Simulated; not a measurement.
# The crystal structure of TiSi

TiSi in the orthorhombic space group Pnma; a = 6.454 Å, b = 3.620 Å and c = 4.964 Å. This is the relaxed structure, by PBEsol.

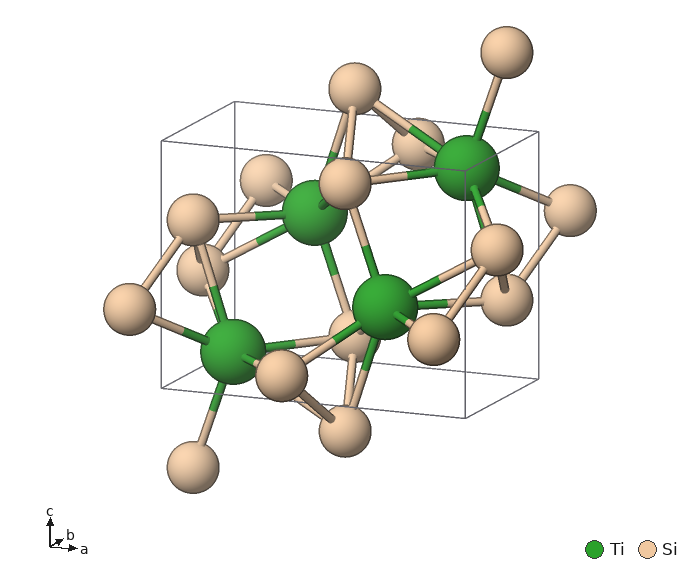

Thin lines mark the conventional cell. Atoms beyond the cell are drawn where they complete the neighbours of those inside.

Each Ti has seven Si neighbours, five at 2.54–2.56 Å and two at 2.70–2.74 Å. Each Si is bound to two Si and seven Ti. The bonds link all atoms into one three-dimensional net.

The conventional cell holds 4 formula units in 116.0 Å³, which makes a density of 4.35 g/cm³. The run says nothing on whether this crystal structure is the stable one.

Measured cost: 26 s on 4 threads of Intel Xeon Platinum 8375C at 2.90GHz (Ice Lake), shared host (cell relaxation, PBEsol, TiSi, 8 atoms, k-mesh 6×11×8, cutoff 420 eV).
